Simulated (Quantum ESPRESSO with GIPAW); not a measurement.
# C3H12BN: from the crystal structure to its NMR spectrum

Aim: the magnetic shielding of every site in C3H12BN.

Method: DFT, PBEsol, plane-wave PAW (pslibrary 1.0.0 recipes), scalar-relativistic, GIPAW; a patched development version of the program, in Quantum ESPRESSO with GIPAW 8.0dev (patched build).

## 1. Set-up

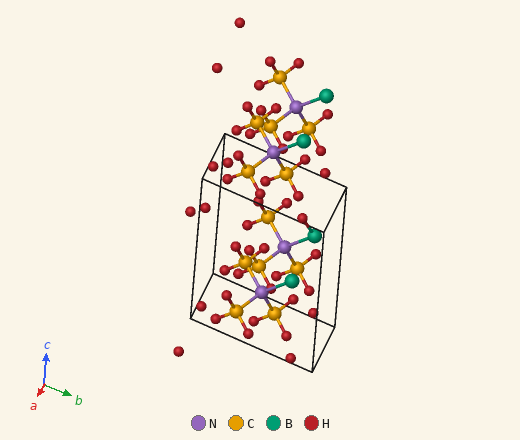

The starting structure, seen slightly off an axis (nitrogen purple, carbon orange, boron teal, hydrogen red). 2×1×2 cells are drawn. Bonds to atoms that aren't drawn are left out.

The cell is an entry of the Crystallography Open Database; it need not be the form that is stable at ambient conditions.

This structure had its atoms relaxed beforehand (DFT, PBEsol, plane-wave PAW (pslibrary 1.0.0 recipes), Quantum ESPRESSO with GIPAW), starting from the database entry, since shieldings follow bond lengths closely.

## 2. Ground state

GIPAW is a response on top of the ground state, so the wavefunctions come first. Their errors pass straight into the induced current, hence the tight threshold. No empty states are asked for: the response is solved without them. The mesh has a spacing of 0.45 Å⁻¹ at most. The PAW files were made with ld1.x from the pslibrary 1.0.0 recipes, with GIPAW reconstruction switched on.

Contents of scf.in:

```
&control
  calculation = 'scf'
  prefix = 'x'
  outdir = './tmp/'
  pseudo_dir = './'
/
&system
  ibrav = 0
  nat = 17
  ntyp = 4
  ecutwfc = 55
  ecutrho = 340
  nbnd = 16
/
&electrons
  conv_thr = 1.0d-10
  mixing_beta = 0.7
  electron_maxstep = 100
/
ATOMIC_SPECIES
  N 14.007 N.pbesol-n-kjpaw_psl.1.0.0-gipaw.UPF
  C 12.011 C.pbesol-n-kjpaw_psl.1.0.0-gipaw.UPF
  B 10.810 B.pbesol-n-kjpaw_psl.1.0.0-gipaw.UPF
  H 1.008 H.pbesol-kjpaw_psl.1.0.0-gipaw.UPF
CELL_PARAMETERS angstrom
  4.53960000 2.62093928 1.96406667
  -4.53960000 2.62093928 1.96406667
  0.00000000 -5.24187856 1.96406667
ATOMIC_POSITIONS crystal
  N 0.64387198 0.64387198 0.64387198
  C 0.73311110 0.46816489 0.46816489
  C 0.46816489 0.46816489 0.73311110
  C 0.46816489 0.73311110 0.46816489
  B 0.91654812 0.91654812 0.91654812
  H 0.05220813 0.82835391 0.05220813
  H 0.82835391 0.05220813 0.05220813
  H 0.05220813 0.05220813 0.82835391
  H 0.39984556 0.59757301 0.86160280
  H 0.86160280 0.39984556 0.59757301
  H 0.59757301 0.86160280 0.39984556
  H 0.86160280 0.59757301 0.39984556
  H 0.59757301 0.39984556 0.86160280
  H 0.39984556 0.86160280 0.59757301
  H 0.54453563 0.28159524 0.28159524
  H 0.28159524 0.28159524 0.54453563
  H 0.28159524 0.54453563 0.28159524
K_POINTS automatic
  3 3 3 0 0 0
```

The run is started by

```console
$ mpirun -np 4 pw.x -nk 4 -in scf.in > scf.out
```

What it wrote:

```text
[...]
as large as its charge; the limit is 4.5
     Functions over the limit replaced by smooth ones with the moment of the charge, as mend_augmentation asks: 2
     This moves results (see INPUT_PW). Waves and levels in the save fit builds from 8.0dev_s219 on
     using ibrav=0 with symmetry is DISCOURAGED, use correct ibrav instead

     bravais-lattice index     =            0
     lattice parameter (alat)  =      10.5782  a.u.
     unit-cell volume          =     946.1906 (a.u.)^3
     number of atoms/cell      =           17
     number of atomic types    =            4
     number of electrons       =        32.00
     number of Kohn-Sham states=           16
     kinetic-energy cutoff     =      55.0000  Ry
     charge density cutoff     =     340.0000  Ry
     scf convergence threshold =      1.0E-10
     mixing beta               =       0.7000
     number of iterations used =            8  plain     mixing
     Exchange-correlation= SLA-PW-PSX-PSC
                           (   1   4  10   8   0   0   0)
[...]
N                 5.00    14.00700     N ( 1.00)
     C                 4.00    12.01100     C ( 1.00)
     B                 3.00    10.81000     B ( 1.00)
     H                 1.00     1.00800     H ( 1.00)

      6 Sym. Ops. (no inversion) found
[...]
number of k points=     6
[...]
Dense  grid:   100143 G-vectors     FFT dimensions: (  64,  64,  64)

     Smooth grid:    52127 G-vectors     FFT dimensions: (  50,  50,  50)

     Check: negative core charge=   -0.000006

     Initial potential from superposition of free atoms

     starting charge      31.9995, renormalised to      32.0000
     Starting wfcs are   32 randomized atomic wfcs

     Self-consistent Calculation

     iteration #  1     ecut=    55.00 Ry     beta= 0.70
     Davidson diagonalization with overlap
     ethr =  1.00E-02,  avg # of iterations =  2.0

     total energy              =    -107.04262458 Ry
     estimated scf accuracy    <       1.47437448 Ry

     iteration #  2     ecut=    55.00 Ry     beta= 0.70
     Davidson diagonalization with overlap
     ethr =  4.61E-03,  avg # of iterations =  2.0

     total energy              =    -107.31873691 Ry
     estimated scf accuracy    <       0.25027521 Ry

     iteration #  3     ecut=    55.00 Ry     beta= 0.70
     Davidson diagonalization with overlap
     ethr =  7.82E-04,  avg # of iterations =  2.0

     total energy              =    -107.36064546 Ry
     estimated scf accuracy    <       0.01339921 Ry

[...]
total energy              =    -107.36386003 Ry
[...]
iteration # 12     ecut=    55.00 Ry     beta= 0.70
     Davidson diagonalization with overlap
     ethr =  1.16E-12,  avg # of iterations =  4.0

     total energy              =    -107.36386003 Ry
     estimated scf accuracy    <          3.7E-10 Ry

     iteration # 13     ecut=    55.00 Ry     beta= 0.70
     Davidson diagonalization with overlap
     ethr =  1.14E-12,  avg # of iterations =  2.0

     End of self-consistent calculation
     [one-electron energies left out]

!    total energy              =    -107.36386003 Ry
     total all-electron energy =      -400.269394 Ry
     estimated scf accuracy    <          1.7E-11 Ry

     The total energy is the sum of the following terms:
     one-electron contribution =     -66.00720549 Ry
     hartree contribution      =      42.12684400 Ry
     xc contribution           =     -30.65140932 Ry
     ewald contribution        =     -22.56252762 Ry
     one-center paw contrib.   =     -30.26956160 Ry

     convergence has been achieved in  13 iterations
[...]
JOB DONE.
```

Run time: 13 s. Hardware: 4 MPI ranks of Arm Neoverse V1, shared host; peak memory 0.54 GiB; 51 s of CPU time.

It converged in 13 cycles to an estimated accuracy of 2e-11 Ry, on 6 irreducible k-points.

## 3. Magnetic response

A uniform field breaks periodicity, so gipaw.x applies it as a wave of small q and takes the limit. It solves for the first-order states, builds the induced current and gets the field at each nucleus by Biot–Savart; the PAW spheres add what the smooth waves miss near the nuclei. pawproj makes the reconstruction use the PAW data sets' own projectors.

Contents of nmr.in:

```
&inputgipaw
  job = 'nmr'
  prefix = 'x'
  tmp_dir = './tmp/'
  restart_mode = 'from_scratch'
  verbosity = 'low'
  q_gipaw = 0.01
  spline_ps = .true.
  conv_threshold = 1.0d-11
  use_nmr_macroscopic_shape = .false.
  pawproj(1) = .true.
  pawproj(2) = .true.
  pawproj(3) = .true.
  pawproj(4) = .true.
/
```

The run is started by

```console
$ mpirun -np 4 gipaw.x -in nmr.in > nmr.out
```

What it wrote:

```text
[banner, memory and clock lines left out]
[a note of our patched build left out]

     Parallelizing q-star over 1 images

     IMPORTANT: XC functional enforced from input :
     Exchange-correlation= PBESOL
                           (   1   4  10   8   0   0   0)
     Any further DFT definition will be discarded
     Please, verify this is what you really want

     In N.pbesol-n-kjpaw_psl.1.0.0-gipaw.UPF the largest augmentation function (projectors 1 and 4, L = 1) is 9.4 times
     as large as its charge; the limit is 4.5
     Functions over the limit replaced by smooth ones with the moment of the charge, as in the saved run: 2

     Check: negative core charge=   -0.000006
[...]
projs nearly linearly dependent: l=0  n1,n2= 1, 2  s=  0.99970544
[...]
WARNING: some symmetry operations do not permute x, y and z, so the susceptibility and the shape term are
     wrong: all shieldings move alike (in wurtzite BN nosym gave 13 and 6 ppm more at 3 and 6 points an axis).
     Run pw.x with nosym, and raise the mesh until the susceptibility stays

     alpha_pv=     35.5459 eV

     spline_ps is .false., expect some extrapolation errors

     q-space interpolation up to    66.00 Rydberg

     GIPAW job: nmr
     NMR macroscopic correction: no
[...]
Computing the magnetic susceptibility     isolve=0    ethr=  0.1000E-10
     Starting from scratch
     k-point #    1 of     6      pool #  1    cpu time:       0.8
[...]
End of magnetic susceptibility calculation

     f-sum rule (1st term):
           -31.4537         -0.0000         -0.0000
             0.0000        -31.4537          0.0000
             0.0000         -0.0000        -31.4370

     f-sum rule (2nd term):
            -0.1944         -0.0000         -0.0000
            -0.0000         -0.1944          0.0000
             0.0000          0.0000         -0.2120

     f-sum rule (should be   -31.6473):
           -31.6482         -0.0000         -0.0000
             0.0000        -31.6482          0.0000
             0.0000         -0.0000        -31.6490

[... susceptibilities left out ...]
     Contributions to the NMR chemical shifts: -------------------------------

     Macroscopic shape contribution in ppm:                    0.00
             0.0000          0.0000          0.0000
             0.0000          0.0000          0.0000
             0.0000          0.0000          0.0000

     Core contribution in ppm:

     Atom  1  N   pos: ( -0.000000  0.000000  0.677740)  core sigma:         235.22
     Atom  2  C   pos: (  0.214863  0.124051  0.585752)  core sigma:         199.99
     Atom  3  C   pos: (  0.000000 -0.248102  0.585752)  core sigma:         199.99
     Atom  4  C   pos: ( -0.214863  0.124051  0.585752)  core sigma:         199.99
     Atom  5  B   pos: ( -0.000000 -0.000000  0.964759)  core sigma:         164.77
     Atom  6  H   pos: ( -0.629429  0.363401  0.327278)  core sigma:           0.00
     Atom  7  H   pos: (  0.629429  0.363401  0.327278)  core sigma:           0.00
     Atom  8  H   pos: (  0.000000 -0.726803  0.327278)  core sigma:           0.00
     Atom  9  H   pos: ( -0.160351 -0.339823  0.652269)  core sigma:           0.00
     Atom 10  H   pos: (  0.374470  0.031044  0.652269)  core sigma:           0.00
     Atom 11  H   pos: ( -0.214120  0.308779  0.652269)  core sigma:           0.00
     Atom 12  H   pos: (  0.214120  0.308779  0.652269)  core sigma:           0.00
     Atom 13  H   pos: (  0.160351 -0.339823  0.652269)  core sigma:           0.00
     Atom 14  H   pos: ( -0.374470  0.031044  0.652269)  core sigma:           0.00
     Atom 15  H   pos: (  0.213236  0.123112  0.388664)  core sigma:           0.00
     Atom 16  H   pos: (  0.000000 -0.246224  0.388664)  core sigma:           0.00
     Atom 17  H   pos: ( -0.213236  0.123112  0.388664)  core sigma:           0.00

     Bare contribution in ppm:

     Atom  1  N   pos: ( -0.000000  0.000000  0.677740)  bare sigma:          32.63
[...]
Atom  2  C   pos: (  0.214863  0.124051  0.585752)  bare sigma:         -20.39
[...]
Atom  3  C   pos: (  0.000000 -0.248102  0.585752)  bare sigma:         -20.39
[...]
Atom  4  C   pos: ( -0.214863  0.124051  0.585752)  bare sigma:         -20.39
[...]
Atom  5  B   pos: ( -0.000000 -0.000000  0.964759)  bare sigma:         -32.90
[...]
Atom  6  H   pos: ( -0.629429  0.363401  0.327278)  bare sigma:          22.06
[...]
Atom  7  H   pos: (  0.629429  0.363401  0.327278)  bare sigma:          22.06
[...]
Atom  8  H   pos: (  0.000000 -0.726803  0.327278)  bare sigma:          22.06
[...]
Atom  9  H   pos: ( -0.160351 -0.339823  0.652269)  bare sigma:          20.85
[...]
Atom 10  H   pos: (  0.374470  0.031044  0.652269)  bare sigma:          20.85
[...]
Atom 11  H   pos: ( -0.214120  0.308779  0.652269)  bare sigma:          20.85
[...]
Atom 12  H   pos: (  0.214120  0.308779  0.652269)  bare sigma:          20.85
[...]
Atom  8  H   pos: (  0.000000 -0.726803  0.327278)  para_oo sigma:           0.00
[...]
Atom  9  H   pos: ( -0.160351 -0.339823  0.652269)  para_oo sigma:           0.00
[...]
Atom 10  H   pos: (  0.374470  0.031044  0.652269)  para_oo sigma:           0.00
[...]
Atom 11  H   pos: ( -0.214120  0.308779  0.652269)  para_oo sigma:           0.00
[...]
Atom 12  H   pos: (  0.214120  0.308779  0.652269)  para_oo sigma:           0.00
[...]
Atom 13  H   pos: (  0.160351 -0.339823  0.652269)  para_oo sigma:           0.00
[...]
Atom 14  H   pos: ( -0.374470  0.031044  0.652269)  para_oo sigma:           0.00
[...]
Atom 15  H   pos: (  0.213236  0.123112  0.388664)  para_oo sigma:           0.00
[...]
Atom 16  H   pos: (  0.000000 -0.246224  0.388664)  para_oo sigma:           0.00
[...]
Atom 17  H   pos: ( -0.213236  0.123112  0.388664)  para_oo sigma:           0.00
[...]
Paramagnetic US L_R Q_R contribution in ppm:

     Atom  1  N   pos: ( -0.000000  0.000000  0.677740)  para_lq sigma:         -48.20
[...]
Atom  2  C   pos: (  0.214863  0.124051  0.585752)  para_lq sigma:         -24.39
[...]
Atom  3  C   pos: (  0.000000 -0.248102  0.585752)  para_lq sigma:         -24.39
[...]
Atom  4  C   pos: ( -0.214863  0.124051  0.585752)  para_lq sigma:         -24.39
[...]
Atom  5  B   pos: ( -0.000000 -0.000000  0.964759)  para_lq sigma:          -2.78
[...]
Atom  6  H   pos: ( -0.629429  0.363401  0.327278)  para_lq sigma:           0.00
[...]
Atom  7  H   pos: (  0.629429  0.363401  0.327278)  para_lq sigma:           0.00
[...]
Atom  8  H   pos: (  0.000000 -0.726803  0.327278)  para_lq sigma:           0.00
[...]
Atom  9  H   pos: ( -0.160351 -0.339823  0.652269)  para_lq sigma:           0.00
[...]
Atom 10  H   pos: (  0.374470  0.031044  0.652269)  para_lq sigma:           0.00
[...]
Atom 11  H   pos: ( -0.214120  0.308779  0.652269)  para_lq sigma:           0.00
[...]
Atom 12  H   pos: (  0.214120  0.308779  0.652269)  para_lq sigma:           0.00
[...]
Atom 13  H   pos: (  0.160351 -0.339823  0.652269)  para_lq sigma:           0.00
[...]
Atom 14  H   pos: ( -0.374470  0.031044  0.652269)  para_lq sigma:           0.00
[...]
Atom 15  H   pos: (  0.213236  0.123112  0.388664)  para_lq sigma:           0.00
[...]
Atom 16  H   pos: (  0.000000 -0.246224  0.388664)  para_lq sigma:           0.00
[...]
Atom 17  H   pos: ( -0.213236  0.123112  0.388664)  para_lq sigma:           0.00
[...]
Total NMR chemical shifts in ppm: ---------------------------------------
     (adopting the Simpson convention for anisotropy and asymmetry)-----------

     Atom  1  N   pos: ( -0.000000  0.000000  0.677740)  Total sigma:         184.67
           190.6339          0.0000         -0.0000
             0.0000        190.6339          0.0000
             0.0000          0.0000        172.7545

     N       1    anisotropy:    -17.88    eta:    0.0000
[...]
Atom  2  C   pos: (  0.214863  0.124051  0.585752)  Total sigma:         109.77
           134.9636         30.1507        -22.2775
            30.1507        100.1486        -12.8619
           -21.5134        -12.4207         94.2010

     C       2    anisotropy:     78.08    eta:    0.0386
[...]
Atom  3  C   pos: (  0.000000 -0.248102  0.585752)  Total sigma:         109.77
[... its tensor is left out ...]
     Atom  4  C   pos: ( -0.214863  0.124051  0.585752)  Total sigma:         109.77
[... its tensor is left out ...]
     Atom  5  B   pos: ( -0.000000 -0.000000  0.964759)  Total sigma:         101.21
            83.2006         -0.0000          0.0000
            -0.0000         83.2006          0.0000
            -0.0000          0.0000        137.2281

     B       5    anisotropy:     54.03    eta:    0.0000
[...]
Atom  6  H   pos: ( -0.629429  0.363401  0.327278)  Total sigma:          23.12
            21.3012         -0.0939          0.7675
            -0.0939         21.1928         -0.4431
             2.2716         -1.3115         26.8517

     H       6    anisotropy:      6.37    eta:    0.0696
[...]
Atom  7  H   pos: (  0.629429  0.363401  0.327278)  Total sigma:          23.12
[... its tensor is left out ...]
     Atom  8  H   pos: (  0.000000 -0.726803  0.327278)  Total sigma:          23.12
[... its tensor is left out ...]
     Atom  9  H   pos: ( -0.160351 -0.339823  0.652269)  Total sigma:          21.94
            20.9366          2.1587          0.1203
             3.8278         25.5049         -0.7649
             0.4062          0.3219         19.3908

     H       9    anisotropy:      7.56    eta:    0.1332
[...]
Atom 10  H   pos: (  0.374470  0.031044  0.652269)  Total sigma:          21.94
[... its tensor is left out ...]
     Atom 11  H   pos: ( -0.214120  0.308779  0.652269)  Total sigma:          21.94
[... its tensor is left out ...]
     Atom 12  H   pos: (  0.214120  0.308779  0.652269)  Total sigma:          21.94
[... its tensor is left out ...]
     Atom 13  H   pos: (  0.160351 -0.339823  0.652269)  Total sigma:          21.94
[... its tensor is left out ...]
     Atom 14  H   pos: ( -0.374470  0.031044  0.652269)  Total sigma:          21.94
[... its tensor is left out ...]
     Atom 15  H   pos: (  0.213236  0.123112  0.388664)  Total sigma:          22.02
            21.3131          1.1557         -4.0612
             1.1557         19.9787         -2.3447
            -1.3836         -0.7988         24.7539

     H      15    anisotropy:      7.18    eta:    0.1295
[...]
Atom 16  H   pos: (  0.000000 -0.246224  0.388664)  Total sigma:          22.02
[... its tensor is left out ...]
     Atom 17  H   pos: ( -0.213236  0.123112  0.388664)  Total sigma:          22.02
[... its tensor is left out ...]
```

Elapsed: 71 s, on 4 MPI ranks; peak memory 0.46 GiB.

(Continued in part 2 of 2.)

[Banner, clock, file and message-heading lines were taken out of the pw.x and gipaw.x logs.]

[Logs are printed without paths, hosts, clocks, repeated set-up lines and the standing remarks that a program may print on its own settings, such as how far it seeks lower states.]

[Hosts, paths, dates, database ids (printed as entryN), source tags and the programs' standing remarks are cut or masked in the printed files.]

[Where no reference line passes its bar on scatter, no shift is given, so a measured shift of this compound may stand uncompared.]
